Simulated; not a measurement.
**Preparing ZrO2 (Pca2_1) as a host crystal**

Aim: the runs on the perfect crystal ZrO2 (Pca2_1) that a defect calculation needs first.

Calculated with an electronic-structure code; plane-wave PAW DFT, PBEsol; relaxation of the host's cell and atoms; PAW set soft_1, in the first sound run; inputs show where later runs differ.

**1. Starting point**

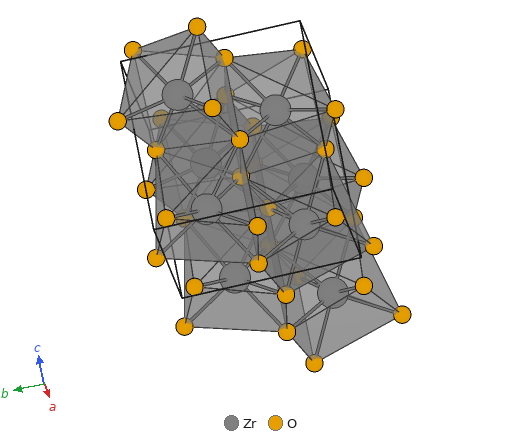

Start, viewed from a free direction; zirconium grey, oxygen orange. 2×1×1 cells are drawn. Some periodic images of atoms are drawn too.

**2. Host cell relaxation**

Lattice and positions are set free, within the symmetry that the program keeps.

File cell/input.yaml:

```yaml
crystal:
  lattice:
    - [5.2834025, 0.0, 0.0]
    - [0.0, 5.0746665, 0.0]
    - [0.0, 0.0, 5.101108]
  atoms:
    - { symbol: Zr, position: [0.03027406, 0.73353745, 0.74905537] }
    - { symbol: Zr, position: [0.53027406, 0.26646255, 0.74905537] }
    - { symbol: Zr, position: [0.96972594, 0.26646255, 0.24905537] }
    - { symbol: Zr, position: [0.46972594, 0.73353745, 0.24905537] }
    - { symbol: O, position: [0.2298769, 0.46329811, 0.50083504] }
    - { symbol: O, position: [0.36503085, 0.93263965, 0.60611058] }
    - { symbol: O, position: [0.86503085, 0.06736035, 0.60611058] }
    - { symbol: O, position: [0.7298769, 0.53670189, 0.50083504] }
    - { symbol: O, position: [0.13496915, 0.93263965, 0.10611058] }
    - { symbol: O, position: [0.7701231, 0.53670189, 0.00083504] }
    - { symbol: O, position: [0.63496915, 0.06736035, 0.10611058] }
    - { symbol: O, position: [0.2701231, 0.46329811, 0.00083504] }
basis:
  ecutwfc: 420
  xc_grid: 2
hamiltonian:
  xc: pbesol
  pseudopotentials: { kind: paw, paw: { folder: soft_1 }, xc_functional: pbe }
kpoints:
  mp_grid: { grid: [5, 6, 6] }
scf:
  occupations: { method: fixed }
  max_iter: 100
relax:
  f_tol: 0.005
  max_steps: 60
  cell: {}
output:
  forces: true
  stress: true
checkpoint:
  write: "../cell.run"
  compress: false
  write_wavefunctions: false
  write_every: 100000
```

On the command line:

```bash
$ dft run input.yaml --threads 8 --pin off --max-ram 22609MiB --backend cpu --events-out ev --progress --plain --runs-dir out
```

Numbers of over 12 decimals in the logs are rounded to 6 here.

Log:

```text
[... repeated set-up lines and file paths are left out, and long positions are rounded to six places ...]
Engine: dft, aarch64-unknown-linux-gnu
Pseudopotentials: kind: paw
Pseudopotential: Zr, paw, valence charge 12, recommended cutoff 420 eV (normal), soft_1/Zr.paw
Pseudopotential: O, paw, valence charge 6, recommended cutoff 420 eV (normal), soft_1/O.paw
Functional definition: PBEsol
  exchange = pbesol_x
  correlation = pbesol_c
Crystal: 12 atoms, lattice volume = 136.768 Å³
Basis set: ecut = 420 eV, 2641 PW (Γ), exchange–correlation on 72×72×72 points (8 copies of the dense FFT grid, shifted against one another)
Bands: 60, of which v1, the nominal top of the filled ones, is band 48 counted from 1 (47 counted from 0)
Symmetry: 4 space group operations
Space group: Pca21 (ITA 29), of the structure as read, at distance tolerance 5.2e-5 Å
k-points: 48 of 180 (time reversal used)
Non-local potential: Zr, projectors of the file, l = 0: 3, l = 1: 2, l = 2: 2, l = 3: 1
Non-local potential: O, projectors of the file, l = 0: 2, l = 1: 2, l = 2: 1
PAW form: soft (Blöchl's): semilocal exchange-correlation on the pseudo side does not see the compensation charge
PAW frozen core: Zr, regenerated for the run's functional, and the local potential with it (the file was generated under x = pbe(κ = 0.804, μ = 0.219515), c = pbe(β = 0.066725))
PAW frozen core: O, regenerated for the run's functional, and the local potential with it (the file was generated under x = pbe(κ = 0.804, μ = 0.219515), c = pbe(β = 0.066725))
PAW one-centre angular grid: Zr, 590 points (default); XC on 64 Gauss nodes
PAW one-centre angular grid: O, 110 points (default); XC on 64 Gauss nodes
Initial density: superposition of atomic densities (chi_scale 0.1, normalization cell, long waves kept (reshape's long-wave potential 0.01 eV rms))
Initial wavefunctions: pseudopotential atomic-orbital guess
Functional: x = pbesol(κ = 0.804, μ = 0.123457), c = pbesol(β = 0.046)
SCF iter   1: F=—  HF=-21023.186348 eV  |F-HF|=—  |Δ(HF+E_count)|=         —  Δρ=5.18e-2  dr2=2.99e0  ethr=3.10e-3  ⟨swp⟩=3.1  Hψ=9434  notcnv=0  defer=362
preconditioner: auto → Resta (q_TF=auto, 2.572 Å⁻¹)  ε∞=4.2  [insulator: Δε(μ)=3.740 eV  Ē_g=16.671 eV  n_scr=32 (ndim 8)  ℏωp=29.8 eV  f_vac=0.000  ε∞_Penn≈4.2]
SCF iter   2: F=—  HF=-21023.036504 eV  |F-HF|=—  |Δ(HF+E_count)|=   1.50e-1  Δρ=3.08e-2  dr2=9.52e-1  ethr=3.10e-3  ⟨swp⟩=2.0  Hψ=3376  notcnv=0  defer=464
SCF iter   3: F=—  HF=-21023.025253 eV  |F-HF|=—  |Δ(HF+E_count)|=   1.13e-2  Δρ=1.35e-2  dr2=2.53e-1  ethr=9.92e-4  ⟨swp⟩=2.0  Hψ=3887  notcnv=0  defer=289
automatic band count: iteration 3 solves 57 bands in place of 60: the levels show a gap, and the empty bands left out lie too high to hold charge; the band table lists the bands solved (type scf.n_extra_bands for more)
SCF iter   4: F=—  HF=-21022.977403 eV  |F-HF|=—  |Δ(HF+E_count)|=   4.78e-2  Δρ=2.91e-3  dr2=9.03e-3  ethr=2.64e-4  ⟨swp⟩=2.0  Hψ=4336  notcnv=0  defer=335
SCF iter   5: F=—  HF=-21022.983004 eV  |F-HF|=—  |Δ(HF+E_count)|=   5.60e-3  Δρ=7.29e-4  dr2=6.00e-4  ethr=9.40e-6  ⟨swp⟩=2.0  Hψ=3930  notcnv=0  defer=336
SCF iter   6: F=—  HF=-21022.983219 eV  |F-HF|=—  |Δ(HF+E_count)|=   2.14e-4  Δρ=6.07e-4  dr2=4.13e-4  ethr=6.25e-7  ⟨swp⟩=2.0  Hψ=4211  notcnv=0  defer=331
SCF iter   7: F=—  HF=-21022.983160 eV  |F-HF|=—  |Δ(HF+E_count)|=   5.87e-5  Δρ=9.60e-5  dr2=1.11e-5  ethr=4.30e-7  ⟨swp⟩=2.0  Hψ=3971  notcnv=0  defer=173
SCF iter   8: F=—  HF=-21022.983098 eV  |F-HF|=—  |Δ(HF+E_count)|=   6.20e-5  Δρ=1.54e-5  dr2=2.65e-7  ethr=1.15e-8  ⟨swp⟩=2.0  Hψ=4097  notcnv=0  defer=147
SCF iter   9: F=-21022.983098 eV  HF=-21022.983098 eV  |F-HF|=2.19e-9  |Δ(HF+E_count)|=   3.20e-7  Δρ=2.72e-6  dr2=9.04e-9  ethr=1.04e-10  ⟨swp⟩=4.0  Hψ=9840  notcnv=0
SCF 1 converged in 9 iterations: F = -21022.983098 eV  dr2 = 9.04e-9
  greatest PAW one-centre occupation: 0.996 electrons in one spin orbital (limit 2), on the Zr atom at site 2 (counted from 0), in its partial waves of l = 0
relax step   1: F+E_penalty+E_count = -21022.98309829 eV  Δ(F+E_penalty+E_count) = +0.000e0 eV  max|allowed force component| = 5.918e-2 eV/Å  Δτ_max = 0.0000 Å  P = -3.419 GPa  Ω = 136.768 Å³  (9 SCF iters, dr2 threshold 1.00e-7 eV, accepted)
[... the SCF cycles and remarks between the steps are left out from here to the last step ...]
relax step   2: F+E_penalty+E_count = -21023.01014232 eV  Δ(F+E_penalty+E_count) = -2.704e-2 eV  max|allowed force component| = 4.196e-2 eV/Å  Δτ_max = 0.0053 Å  P = +0.862 GPa  Ω = 134.350 Å³  energy of the carried Pulay correction = +6.588e-3 eV  (5 SCF iters, dr2 threshold 1.20e-6 eV, accepted)
relax step   3: F+E_penalty+E_count = -21023.01047753 eV  Δ(F+E_penalty+E_count) = -3.352e-4 eV  max|allowed force component| = 3.025e-2 eV/Å  Δτ_max = 0.0035 Å  P = +0.032 GPa  Ω = 134.783 Å³  energy of the carried Pulay correction = +5.402e-3 eV  (4 SCF iters, dr2 threshold 1.20e-6 eV, accepted)
relax step   4: F+E_penalty+E_count = -21023.01126050 eV  Δ(F+E_penalty+E_count) = -7.830e-4 eV  max|allowed force component| = 6.117e-2 eV/Å  Δτ_max = 0.0131 Å  P = -0.030 GPa  Ω = 134.623 Å³  energy of the carried Pulay correction = +5.838e-3 eV  (7 SCF iters, dr2 threshold 5.72e-8 eV, accepted)
relax step   5: F+E_penalty+E_count = -21023.01159510 eV  Δ(F+E_penalty+E_count) = -3.346e-4 eV  max|allowed force component| = 2.009e-2 eV/Å  Δτ_max = 0.0037 Å  P = -0.026 GPa  Ω = 134.669 Å³  energy of the carried Pulay correction = +5.714e-3 eV  (5 SCF iters, dr2 threshold 2.34e-7 eV, accepted)
relax step   6: F+E_penalty+E_count = -21023.01169996 eV  Δ(F+E_penalty+E_count) = -1.049e-4 eV  max|allowed force component| = 2.221e-3 eV/Å  Δτ_max = 0.0011 Å  P = +0.004 GPa  Ω = 134.658 Å³  energy of the carried Pulay correction = +5.745e-3 eV  (5 SCF iters, dr2 threshold 2.52e-8 eV, accepted)
relax step   7: F+E_penalty+E_count = -21023.00643572 eV  Δ(F+E_penalty+E_count) = +5.264e-3 eV  max|allowed force component| = 2.105e-3 eV/Å  Δτ_max = 0.0000 Å  P = -0.073 GPa  Ω = 134.658 Å³  stress off target by 8.81e-2 GPa  SCF on the basis re-selected at this cell (its energy is not comparable with the rows above)  (6 SCF iters)
relax step   8: F+E_penalty+E_count = -21023.00657725 eV  Δ(F+E_penalty+E_count) = -1.415e-4 eV  max|allowed force component| = 7.192e-4 eV/Å  Δτ_max = 0.0006 Å  P = -0.002 GPa  Ω = 134.611 Å³  energy of the carried Pulay correction = +1.270e-4 eV  (4 SCF iters, dr2 threshold 1.94e-8 eV, accepted)
iter 1 solved again at ethr=2.01e-8 eV; its pass at ethr=3.10e-3 eV (dr2=1.93e-5 eV) is discarded
SCF iter   1: F=—  HF=-21023.006451 eV  |F-HF|=—  |Δ(HF+E_count)|=         —  Δρ=4.38e-6  dr2=1.12e-8  ethr=2.01e-8  ⟨swp⟩=3.0  Hψ=17444  notcnv=0  defer=480
SCF iter   2: F=—  HF=-21023.006439 eV  |F-HF|=—  |Δ(HF+E_count)|=   1.19e-5  Δρ=2.92e-6  dr2=4.99e-9  ethr=1.16e-11  ⟨swp⟩=3.0  Hψ=5414  notcnv=0  defer=438
SCF iter   3: F=—  HF=-21023.006439 eV  |F-HF|=—  |Δ(HF+E_count)|=   1.84e-9  Δρ=1.36e-6  dr2=2.35e-9  ethr=5.19e-12  ⟨swp⟩=2.0  Hψ=4150  notcnv=0  defer=438
SCF iter   4: F=—  HF=-21023.006439 eV  |F-HF|=—  |Δ(HF+E_count)|=  4.00e-11  Δρ=4.87e-7  dr2=1.58e-10  ethr=2.45e-12  ⟨swp⟩=2.0  Hψ=3720  notcnv=0  defer=438
SCF iter   5: F=-21023.006439 eV  HF=-21023.006439 eV  |F-HF|=3.64e-12  |Δ(HF+E_count)|=  2.91e-11  Δρ=2.45e-7  dr2=3.31e-11  ethr=1.00e-12  ⟨swp⟩=4.0  Hψ=8573  notcnv=0
SCF 9 converged in 5 iterations: F = -21023.006439 eV  dr2 = 3.31e-11
relax step   9: F+E_penalty+E_count = -21023.00643886 eV  Δ(F+E_penalty+E_count) = +1.384e-4 eV  max|allowed force component| = 6.893e-4 eV/Å  Δτ_max = 0.0000 Å  P = -0.003 GPa  Ω = 134.611 Å³  stress off target by 4.53e-3 GPa  SCF on the basis re-selected at this cell (its energy is not comparable with the rows above)  (5 SCF iters)
basis re-selected at this cell: Δ(F+E_penalty+E_count) = +1.384e-4 eV, ΔP = -0.001 GPa vs the last step (what re-selecting the basis moved, of the pressure what is left beyond the Pulay correction that the steps carried, after the strain that the cell walked [...]
SCF converged after 5 iterations
Free energy (F): -21023.006439 eV
Harris-Foulkes:  -21023.006439 eV  (|F-HF|=3.64e-12)
Internal energy: -21023.006439 eV  (E = F + TS)
E sigma→0 (E₀):  -21023.006439 eV
Fermi energy:    11.142298 eV
--- Per-component energies (eV) ---
  E_band       = -302.270510
  E_kinetic    = 2619.196374
  E_local      = -4590.182171  (includes V_loc(G=0)·N_el)
  E_nonlocal   = 714.931731
  E_hartree    = 1571.897347
  E_xc         = -1187.853679
  E_vxc        = -1465.361899  (∫ρ·V_xc dr)
  E_paw        = -12892.295761  (= ΣΔE_a)
  E_vpaw       = -724.655081  (= ΣTr[D̂ρ^β])
  E_aug_tail   = 0.006117  (compensation charges beyond the density's cutoff)
  E_ewald      = -7259.651583
  E_core_change = 0.945187  (= ΣΔE_core)
  E_smearing   = -0.000000  (= −TS)
  E_closure    = 0.000000  (closes the sum)
  Σ components = -21023.006439   (vs F -21023.006439, Δ=0.00e0)
--- Forces (eV/Å), atoms counted from 1 ---
  atom   1  Zr    -0.00006672     0.00068926    -0.00047264
  atom   2  Zr    -0.00006672    -0.00068926    -0.00047264
  atom   3  Zr     0.00006672    -0.00068926    -0.00047264
  atom   4  Zr     0.00006672     0.00068926    -0.00047264
  atom   5  O      0.00026193     0.00051681     0.00008849
  atom   6  O     -0.00027924     0.00026397     0.00038445
  atom   7  O     -0.00027924    -0.00026397     0.00038445
  atom   8  O      0.00026193    -0.00051681     0.00008849
  atom   9  O      0.00027924     0.00026397     0.00038445
  atom  10  O     -0.00026193    -0.00051681     0.00008849
  atom  11  O      0.00027924    -0.00026397     0.00038445
  atom  12  O     -0.00026193     0.00051681     0.00008849
  max |Σ_I F_I| component: 1.18e-6 eV/Å
--- Stress (GPa, compression-positive) ---
       -0.002627       0.000000       0.000000
        0.000000      -0.002132       0.000000
        0.000000       0.000000      -0.004528
  P = ⅓ Tr σ = -0.0031 GPa (-0.031 kbar)
--- Relaxed structure (7 steps of the walk, 7 accepted, 2 SCFs on fresh bases) ---
  F+E_penalty+E_count = -21023.00643886 eV   max|allowed force component| = 6.893e-4 eV/Å   (the final SCF, on the basis selected at the relaxed cell)
  cell:  # Å, volume = 134.6111 Å³
    - [5.256872, 0.0, 0.0]
    - [0.0, 5.050075, 0.0]
    - [0.0, 0.0, 5.070555]
  atoms:
    - { symbol: Zr, position: [0.031275, 0.732827, 0.747325] }
    - { symbol: Zr, position: [0.531275, 0.267173, 0.747325] }
    - { symbol: Zr, position: [0.968725, 0.267173, 0.247325] }
    - { symbol: Zr, position: [0.468725, 0.732827, 0.247325] }
    - { symbol: O, position: [0.231857, 0.461883, 0.500077] }
    - { symbol: O, position: [0.367140, 0.930045, 0.608599] }
    - { symbol: O, position: [0.867140, 0.069955, 0.608599] }
    - { symbol: O, position: [0.731857, 0.538117, 0.500077] }
    - { symbol: O, position: [0.132860, 0.930045, 0.108599] }
    - { symbol: O, position: [0.768143, 0.538117, 7.718973120736656e-5] }
    - { symbol: O, position: [0.632860, 0.069955, 0.108599] }
    - { symbol: O, position: [0.268143, 0.461883, 7.718973120736656e-5] }
```

The job ended after 35 s (8 threads of Arm Neoverse V2, shared host; peak memory 0.79 GiB; 4.4 min of CPU time).

Step by step:

```csv
step,energy less that of the first step (eV),largest force component (eV/Å),pressure (GPa),volume (Å³)
1,0.0000,0.0592,-3.42,136.77
2,-0.0270,0.0420,0.86,134.35
3,-0.0274,0.0303,0.03,134.78
4,-0.0282,0.0612,-0.03,134.62
5,-0.0285,0.0201,-0.03,134.67
6,-0.0286,0.0022,0.00,134.66
7,-0.0233,0.0021,-0.07,134.66
8,-0.0235,0.0007,0.00,134.61
9*,-0.0233,0.0007,0.00,134.61
```

Relaxation steps marked * repeat the geometry before them on a plane-wave basis chosen anew for their cell, so energy and pressure can jump there. The log counts 2 steps on a newly chosen plane-wave basis, not all of them marked here; energy and pressure can jump at such steps.

The run keeps the 4 symmetry operations that it works with, so distortions that break them were not tested.

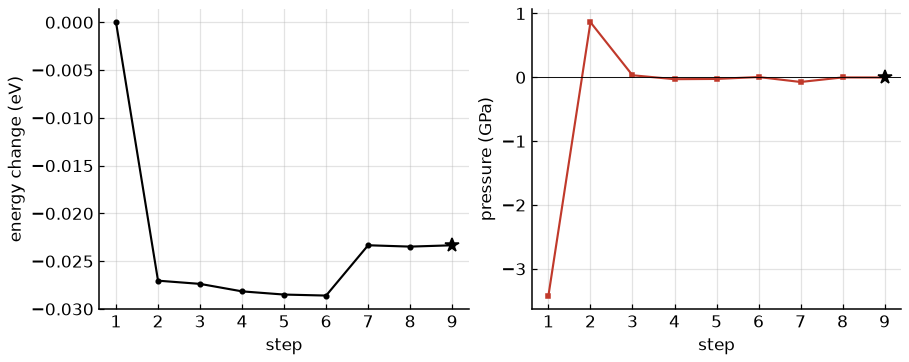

Energy and pressure along the relaxation. Stars mark steps on a basis chosen anew.

```csv
"conventional cell, symmetrised",before,after,change
a (Å),5.283,5.257,-0.5 %
b (Å),5.075,5.050,-0.5 %
c (Å),5.101,5.071,-0.6 %
volume (Å³/atom),11.40,11.22,-1.6 %
```

The atoms that moved most (Å, as changes of fractional coordinates times the final cell):

```csv
atom,dx,dy,dz,length
O6,0.011,-0.013,0.013,0.021
O9,-0.011,-0.013,0.013,0.021
O11,-0.011,0.013,0.013,0.021
O7,0.011,0.013,0.013,0.021
O8,0.010,0.007,-0.004,0.013
O10,-0.010,0.007,-0.004,0.013
O5,0.010,-0.007,-0.004,0.013
O12,-0.010,-0.007,-0.004,0.013
```

Numbers from this step:

* pressure: -0.003096 GPa

The relaxation ends with a largest force component of 6.9e-4 eV/Å and a pressure of 0.00 GPa.

(Part 1 of 4 ends here.)

[Logs are printed without paths, hosts, clocks, repeated set-up lines and the standing remarks that a program may print on its own settings, such as how far it seeks lower states.]

[Hosts, paths, dates, database ids (printed as entryN), source tags and the programs' standing remarks are cut or masked in the printed files.]

[Runs of the host that timed out are not shown.]

[For some hosts the program warned that the k-mesh of the response run may be too coarse for force constants and the static dielectric constant; such warnings are not always shown.]
